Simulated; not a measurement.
**BSiH₅ (singlet): one geometry, many settings at distance B1–H4 along a hydrogen transfer = 1.110 Å**

Aim: run BSiH₅ (singlet) at one geometry under a spread of methods and options, and see what each costs and gives.

Method: the settings change from run to run; program: unnamed code, Gaussian basis.

11 further runs of the same task are left out: 1 for a mislabelled method, 9 that didn't finish, 1 set aside as unsound or not needed.

## (1) The geometry

The geometry derives from fragments relaxed apart (PBE0/def2-TZVP) and kept rigid, so it is no stationary point. A hydrogen atom is moved between rigid fragments.

7 atoms, charge 0, spin multiplicity 1.

Atoms are counted from 1 here; the program's logs count them from 0.

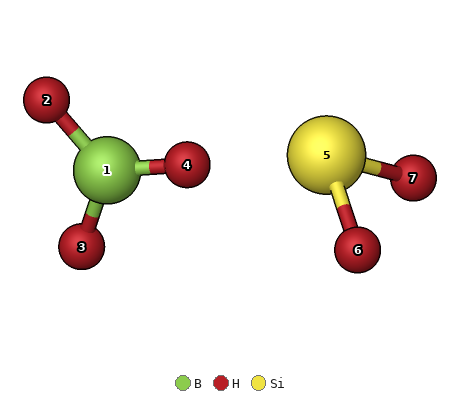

The geometry (boron green, hydrogen red, silicon yellow); atoms are numbered from 1 in the order of the file.

## (2) NEVPT2(6,4)/STO-3G

in.yaml

```yaml
crystal:
  periodic: [false, false, false]
  atoms:
    - {symbol: B, position_ang: [-2.110980, 0.040114, 0.000000]}
    - {symbol: H, position_ang: [-2.707713, 1.073685, 0.000000]}
    - {symbol: H, position_ang: [-2.707714, -0.993457, 0.000000]}
    - {symbol: H, position_ang: [-1.000980, 0.040114, 0.000000]}
    - {symbol: Si, position_ang: [0.932020, 0.040114, 0.000000]}
    - {symbol: H, position_ang: [1.544200, -0.834170, 1.090012]}
    - {symbol: H, position_ang: [1.544200, -0.834170, -1.090012]}
basis:
  gaussian: {orbitals: STO-3G}
correlation: {method: sc_nevpt2, electrons: all, active_space: {window: {electrons: 6, orbitals: 4}}}
```

Run with:

```console
$ dft run in.yaml --threads 1 --pin off --events-out ev --progress --plain --max-ram 2393MiB
```

Log:

```text
Functional definition: HF
  name "HF"
  cite "Fock, Z. Phys. 61, 126 (1930) doi:10.1007/BF01340294"
  parent pbe
  exchange = exact_x
  correlation = 0
221 factors; integrals over basis functions are off by at most 5.4e-5 eV
mean field evaluation 1: about -8508.2056 eV, gradient 1.3e1 eV
mean field evaluation 2: about -8508.2262 eV, gradient 1.3e1 eV
mean field evaluation 4: about -8509.1548 eV, gradient 5.0e-1 eV
mean field evaluation 8: about -8509.1556 eV, gradient 2.1e-6 eV
mean field -8509.15555045 eV, -312.7056987663 hartree, gradient 6.3e-7 eV, S^2 0.000000; 0 other end points of the search recorded, 0 dependent functions left out; unrestricted orbitals would lower it
reference -8509.15555045 eV, -312.7056987663 hartree; 12, 12 occupied and 7, 7 virtual orbitals, 221 factors
state -8509.69314242 eV, -312.7254549068 hartree
state -8509.69314242 eV, -312.7254549068 hartree; corrected -8511.22703448 eV, -312.7818244002 hartree
state -8509.28408261 eV, -312.7104222361 hartree
state -8509.28408261 eV, -312.7104222361 hartree; corrected -8511.02994105 eV, -312.7745813501 hartree
state -8509.69314242 eV, -312.7254549068 hartree; corrected -8511.22703448 eV, -312.7818244002 hartree
WARN: 1 active orbitals are nearly empty or full. The corrections depend on them more than the energy does, and are more stable in an active space without them
Total energy: -8511.22703448 eV, -312.7818244002 hartree
```

It took 0.27 s on 1 thread of Arm Neoverse V2, shared host.

From the report: 16 determinants; active occupations 2.00, 2.00, 1.97, 0.03. The report marks this result as in doubt.

## (3) CISD/def2-SVP

Edit in.yaml of step 2 so:

```diff
@@ -11,3 +11,3 @@
 basis:
-  gaussian: {orbitals: STO-3G}
-correlation: {method: sc_nevpt2, electrons: all, active_space: {window: {electrons: 6, orbitals: 4}}}
+  gaussian: {orbitals: def2-SVP, fitting: {mean_field: def2-universal-jkfit}}
+correlation: {active_space: {ras: {orbitals: [6, 0, 45], electrons: 12, max_holes: 2, max_particles: 2}, fixed_orbitals: true}}
```

The command is unchanged.

Log:

```text
Functional definition: HF
  name "HF"
  cite "Fock, Z. Phys. 61, 126 (1930) doi:10.1007/BF01340294"
  parent pbe
  exchange = exact_x
  correlation = 0
293 factors; integrals over basis functions are off by at most 3.8e-1 eV
mean field evaluation 1: about -8605.0573 eV, gradient 1.3e1 eV
mean field evaluation 2: about -8605.8968 eV, gradient 3.5e0 eV
mean field evaluation 4: about -8605.9763 eV, gradient 1.7e-1 eV
mean field -8605.97694680 eV, -316.2638194543 hartree, gradient 2.7e-6 eV, S^2 0.000000; 0 other end points of the search recorded, 0 dependent functions left out
reference -8605.97694680 eV, -316.2638194543 hartree; 12, 12 occupied and 45, 45 virtual orbitals, 293 factors
state -8611.83434683 eV, -316.4790749351 hartree
Total energy: -8611.83434683 eV, -316.4790749351 hartree
```

It took 1.1 s on 1 thread of Arm Neoverse V2, shared host.

From the report: 53,881 determinants.

## (4) CCSD on RHF/def2-SVP

Edit in.yaml of step 3 so:

```diff
@@ -11,3 +11,5 @@
 basis:
-  gaussian: {orbitals: def2-SVP, fitting: {mean_field: def2-universal-jkfit}}
-correlation: {active_space: {ras: {orbitals: [6, 0, 45], electrons: 12, max_holes: 2, max_particles: 2}, fixed_orbitals: true}}
+  gaussian: {orbitals: def2-SVP}
+magnetization: {spin_polarized: false}
+hamiltonian: {pseudopotentials: {relativity: scalar}}
+correlation: {method: ccsd, electrons: outside_noble_gas}
```

The command is unchanged.

Log:

```text
Functional definition: HF
  name "HF"
  cite "Fock, Z. Phys. 61, 126 (1930) doi:10.1007/BF01340294"
  parent pbe
  exchange = exact_x
  correlation = 0
571 factors; integrals over basis functions are off by at most 1.3e-3 eV
mean field evaluation 1: about -8620.0653 eV, gradient 1.3e1 eV
mean field evaluation 2: about -8620.0655 eV, gradient 1.3e1 eV
mean field evaluation 4: about -8620.9800 eV, gradient 6.3e-1 eV
mean field evaluation 8: about -8620.9834 eV, gradient 2.2e-3 eV
mean field evaluation 16: about -8620.9834 eV, gradient 2.3e-6 eV
mean field -8620.98341480 eV, -316.8152969814 hartree, gradient 2.3e-6 eV, S^2 0.000000; 0 other end points of the search recorded, 0 dependent functions left out; unrestricted orbitals would lower it
6 core orbitals not correlated: weight in the atoms' cores, before any rotation towards them, 1.000 or more for the frozen orbitals, at most 0.000 for the correlated occupied ones
reference -8620.98341480 eV, -316.8152969814 hartree; 6, 6 occupied and 45, 45 virtual orbitals, 571 factors
second order -5.09299645 eV of doubles, -0.00000000 eV of singles
cycle   1  -6.05555381 eV  change   -9.6e-1 eV  update   7.4e-2
cycle   2  -6.41160952 eV  change   -3.6e-1 eV  update   2.8e-2
cycle   3  -6.42221929 eV  change   -1.1e-2 eV  update   8.4e-3
cycle   4  -6.42098359 eV  change    1.2e-3 eV  update   3.6e-3
cycle   5  -6.42108249 eV  change   -9.9e-5 eV  update   1.7e-3
cycle   6  -6.42104641 eV  change    3.6e-5 eV  update   9.3e-4
cycle   7  -6.42103784 eV  change    8.6e-6 eV  update   5.6e-4
cycle   8  -6.42114886 eV  change   -1.1e-4 eV  update   2.5e-4
cycle   9  -6.42110685 eV  change    4.2e-5 eV  update   1.0e-4
cycle  10  -6.42107808 eV  change    2.9e-5 eV  update   3.5e-5
cycle  11  -6.42108152 eV  change   -3.4e-6 eV  update   1.3e-5
Total energy: -8627.40449632 eV, -317.0512673748 hartree
Relativity: scalar
```

It took 0.54 s on 1 thread of Arm Neoverse V2, shared host.

From the report: correlation -6.4211 eV; T1 0.012; largest double amplitude 0.08.

## (5) CISD/def2-SVPD

Edit in.yaml of step 4 so:

```diff
@@ -11,5 +11,5 @@
 basis:
-  gaussian: {orbitals: def2-SVP}
-magnetization: {spin_polarized: false}
+  gaussian: {orbitals: def2-SVPD}
 hamiltonian: {pseudopotentials: {relativity: scalar}}
-correlation: {method: ccsd, electrons: outside_noble_gas}
+correlation: {active_space: {ras: {orbitals: [6, 0, 72], electrons: 12, max_holes: 2, max_particles: 2}, fixed_orbitals: true}}
+accuracy: high
```

Launched as before.

Log:

```text
Functional definition: HF
  name "HF"
  cite "Fock, Z. Phys. 61, 126 (1930) doi:10.1007/BF01340294"
  parent pbe
  exchange = exact_x
  correlation = 0
1653 factors; integrals over basis functions are off by at most 3.9e-9 eV
mean field evaluation 1: about -8620.0970 eV, gradient 1.3e1 eV
mean field evaluation 2: about -8620.0986 eV, gradient 1.3e1 eV
mean field evaluation 4: about -8621.0452 eV, gradient 6.8e-1 eV
mean field evaluation 8: about -8621.0493 eV, gradient 1.4e-3 eV
mean field -8621.04925190 eV, -316.8177164503 hartree, gradient 1.7e-8 eV, S^2 0.000000; 0 other end points of the search recorded, 0 dependent functions left out
reference -8621.04925190 eV, -316.8177164503 hartree; 12, 12 occupied and 72, 72 virtual orbitals, 1653 factors
state -8627.17779823 eV, -317.0429363738 hartree
Total energy: -8627.17779823 eV, -317.0429363738 hartree
Relativity: scalar
```

Run time: 7 s. Hardware: 1 thread of Arm Neoverse V2, shared host; peak memory 0.34 GiB.

From the report: 137,075 determinants.

## (6) MP2 on UHF/cc-pVDZ

Edit in.yaml of step 5 so:

```diff
@@ -11,5 +11,4 @@
 basis:
-  gaussian: {orbitals: def2-SVPD}
-hamiltonian: {pseudopotentials: {relativity: scalar}}
-correlation: {active_space: {ras: {orbitals: [6, 0, 72], electrons: 12, max_holes: 2, max_particles: 2}, fixed_orbitals: true}}
-accuracy: high
+  gaussian: {orbitals: cc-pVDZ}
+magnetization: {spin_polarized: true, initial_magnetization: 0}
+correlation: {method: mp2, electrons: outside_noble_gas}
```

Launched as before.

Log:

```text
Functional definition: HF
  name "HF"
  cite "Fock, Z. Phys. 61, 126 (1930) doi:10.1007/BF01340294"
  parent pbe
  exchange = exact_x
  correlation = 0
530 factors; integrals over basis functions are off by at most 1.1e-3 eV
mean field evaluation 1: about -8608.1084 eV, gradient 9.0e0 eV
mean field evaluation 2: about -8608.1347 eV, gradient 9.1e0 eV
mean field evaluation 4: about -8609.0669 eV, gradient 4.6e-1 eV
mean field evaluation 8: about -8609.0710 eV, gradient 1.0e-3 eV
mean field evaluation 16: about -8609.0823 eV, gradient 4.4e-3 eV
mean field evaluation 32: about -8609.0823 eV, gradient 4.0e-6 eV
mean field -8609.08229151 eV, -316.3779387672 hartree, gradient 4.0e-6 eV, S^2 0.154208; 3 other end points of the search recorded, 0 dependent functions left out
6 core orbitals not correlated: weight in the atoms' cores, before any rotation towards them, 1.000 or more for the frozen orbitals, at most 0.000 for the correlated occupied ones
reference -8609.08229151 eV, -316.3779387672 hartree; 6, 6 occupied and 45, 45 virtual orbitals, 530 factors
second order -5.02655755 eV of doubles, -0.00000000 eV of singles
Total energy: -8614.10884905 eV, -316.5626613499 hartree
```

Wall time 0.6 s (1 thread of Arm Neoverse V2, shared host).

From the report: ⟨S²⟩ of the determinant 0.154 (pure singlet: 0.00).

## (7) CCSDT(Q) on UHF/STO-3G

Edit in.yaml of step 6 so:

```diff
@@ -11,4 +11,4 @@
 basis:
-  gaussian: {orbitals: cc-pVDZ}
+  gaussian: {orbitals: STO-3G, point_charges: [{charge: 0.50, position_ang: [5.246, 0.050, -0.790]}]}
 magnetization: {spin_polarized: true, initial_magnetization: 0}
-correlation: {method: mp2, electrons: outside_noble_gas}
+correlation: {method: ccsdt_q, electrons: all}
```

The command is unchanged.

Log:

```text
Functional definition: HF
  name "HF"
  cite "Fock, Z. Phys. 61, 126 (1930) doi:10.1007/BF01340294"
  parent pbe
  exchange = exact_x
  correlation = 0
312 factors; integrals over basis functions are off by at most 2.7e-8 eV
mean field evaluation 1: about -8508.1879 eV, gradient 9.4e0 eV
mean field evaluation 2: about -8508.2072 eV, gradient 9.4e0 eV
mean field evaluation 4: about -8509.1686 eV, gradient 3.7e-1 eV
mean field evaluation 8: about -8509.1697 eV, gradient 1.6e-6 eV
mean field evaluation 16: about -8509.1720 eV, gradient 8.2e-2 eV
mean field evaluation 32: about -8509.1697 eV, gradient 4.6e-3 eV
mean field evaluation 64: about -8506.7774 eV, gradient 9.3e-2 eV
mean field evaluation 96: about -8506.7759 eV, gradient 5.6e-3 eV
mean field evaluation 128: about -8506.7615 eV, gradient 6.2e-2 eV
mean field -8509.17424269 eV, -312.7063856933 hartree, gradient 1.6e-6 eV, S^2 0.085838; 5 other end points of the search recorded, 0 dependent functions left out
determinant -8509.17424269 eV, -312.7063856933 hartree, with singles and doubles -8512.13733529 eV, -312.8152773381 hartree
determinant -8506.77586950 eV, -312.6182471042 hartree, with singles and doubles -8509.91253714 eV, -312.7335175141 hartree
determinant -8509.16967056 eV, -312.7062176706 hartree, with singles and doubles -8512.14391864 eV, -312.8155192718 hartree
determinant -8509.17424269 eV, -312.7063856933 hartree, with singles and doubles -8512.14298828 eV, -312.8154850816 hartree
determinant -8509.16967056 eV, -312.7062176706 hartree, with singles and doubles -8512.14360091 eV, -312.8155075954 hartree
reference -8509.16967056 eV, -312.7062176706 hartree; 12, 12 occupied and 7, 7 virtual orbitals, 312 factors
second order -2.03534822 eV of doubles, -0.00000000 eV of singles
cycle   1  -2.62718740 eV  change   -5.9e-1 eV  update   6.7e-2
cycle   2  -2.98587550 eV  change   -3.6e-1 eV  update   3.0e-2
cycle   3  -2.99503231 eV  change   -9.2e-3 eV  update   7.1e-3
cycle   4  -2.99782390 eV  change   -2.8e-3 eV  update   3.2e-3
cycle   5  -2.99791945 eV  change   -9.6e-5 eV  update   1.4e-3
cycle   6  -2.99719923 eV  change    7.2e-4 eV  update   7.2e-4
cycle   7  -2.99712783 eV  change    7.1e-5 eV  update   2.6e-4
cycle   8  -2.99722283 eV  change   -9.5e-5 eV  update   1.0e-4
cycle   9  -2.99726627 eV  change   -4.3e-5 eV  update   5.2e-5
cycle  10  -2.99724323 eV  change    2.3e-5 eV  update   2.4e-5
cycle  11  -2.99724251 eV  change    7.2e-7 eV  update   1.3e-5
cycle  12  -2.99723572 eV  change    6.8e-6 eV  update   5.8e-6
cycle  13  -2.99724104 eV  change   -5.3e-6 eV  update   2.0e-6
cycle  14  -2.99724315 eV  change   -2.1e-6 eV  update   8.0e-7
perturbative correction -0.00130271 eV, -0.0000478737 hartree
Total energy: -8512.16821641 eV, -312.8164121983 hartree
```

Wall time 3.8 s (1 thread of Arm Neoverse V2, shared host).

From the report: ⟨S²⟩ of the determinant 0.000 (pure singlet: 0.00); correlation -2.9985 eV; T1 0.005; largest double amplitude 0.12.

## (8) HF/def2-SVP

Edit in.yaml of step 7 so:

```diff
@@ -11,4 +11,6 @@
 basis:
-  gaussian: {orbitals: STO-3G, point_charges: [{charge: 0.50, position_ang: [5.246, 0.050, -0.790]}]}
+  gaussian: {orbitals: def2-SVP}
 magnetization: {spin_polarized: true, initial_magnetization: 0}
-correlation: {method: ccsdt_q, electrons: all}
+hamiltonian: {xc: hf}
+scf: {lower_state_search: light}
+output: {forces: true, orbitals: {seedname: orbitals}}
```

The command is unchanged.

Log:

```text
Functional definition: HF
  name "HF"
  cite "Fock, Z. Phys. 61, 126 (1930) doi:10.1007/BF01340294"
  parent pbe
  exchange = exact_x
  correlation = 0
571 factors; integrals over basis functions are off by at most 1.3e-3 eV
mean field evaluation 1: about -8605.0380 eV, gradient 9.1e0 eV
mean field evaluation 2: about -8605.0541 eV, gradient 9.1e0 eV
mean field evaluation 4: about -8605.9722 eV, gradient 4.5e-1 eV
mean field evaluation 8: about -8605.9761 eV, gradient 1.1e-3 eV
mean field evaluation 16: about -8605.9877 eV, gradient 4.3e-3 eV
mean field evaluation 32: about -8605.9284 eV, gradient 7.0e-1 eV
mean field evaluation 64: about -8605.9760 eV, gradient 4.9e-2 eV
mean field -8605.98766857 eV, -316.2642134720 hartree, gradient 2.8e-6 eV, S^2 0.155175; 2 other end points of the search recorded, 0 dependent functions left out
the calculation of the forces begins
reference -8605.98766857 eV, -316.2642134720 hartree; 12, 12 occupied and 45, 45 virtual orbitals, 571 factors
Total energy: -8605.98766857 eV, -316.2642134720 hartree
Atom 0 at    -2.110980     0.040114     0.000000 Å, force    -3.634338    -0.436322    -0.000000 eV/Å
Atom 1 at    -2.707713     1.073685     0.000000 Å, force     0.162726     0.094230     0.000000 eV/Å
Atom 2 at    -2.707714    -0.993457     0.000000 Å, force    -0.048401    -0.062351     0.000000 eV/Å
Atom 3 at    -1.000980     0.040114     0.000000 Å, force     1.993517    -0.168014    -0.000000 eV/Å
Atom 4 at     0.932020     0.040114     0.000000 Å, force     2.813214     0.888210    -0.000000 eV/Å
Atom 5 at     1.544200    -0.834170     1.090012 Å, force    -0.643359    -0.157876     0.085521 eV/Å
Atom 6 at     1.544200    -0.834170    -1.090012 Å, force    -0.643359    -0.157876    -0.085521 eV/Å
Dipole moment:    -0.350318    -0.080410     0.000000 e Å
```

It took 0.96 s on 1 thread of Arm Neoverse V2, shared host.

From the report: ⟨S²⟩ of the determinant 0.155 (pure singlet: 0.00).

## (9) All runs side by side

 † marks a result that the program doubts.

```tsv
level	correlated	functions	energy (eV)	time
NEVPT2(6,4)/STO-3G †	all	19	-8511.2270	0.27 s
CISD/def2-SVP	outside noble gas	57	-8611.8343	1.1 s
CCSD on RHF/def2-SVP (relativity set)	outside noble gas	57	-8627.4045	0.54 s
CISD/def2-SVPD (relativity set)	outside noble gas	84	-8627.1778	7 s
MP2 on UHF/cc-pVDZ	outside noble gas	57	-8614.1088	0.6 s
CCSDT(Q) on UHF/STO-3G (beside a point charge)	all	19	-8512.1682	3.8 s
HF/def2-SVP		57	-8605.9877	0.96 s
```

## (10) Outcome

| quantity | value |
| --- | --- |
| runs | 7 |
| quickest | NEVPT2(6,4)/STO-3G †, 0.27 s |
| slowest | CISD/def2-SVPD (relativity set), 7 s |

**Reading.** Total energies in different bases, with other cores or another treatment of relativity can't be set against each other. CISD/def2-SVPD (relativity set) took 26 times as long as NEVPT2(6,4)/STO-3G †; the jobs differ in more than the method.
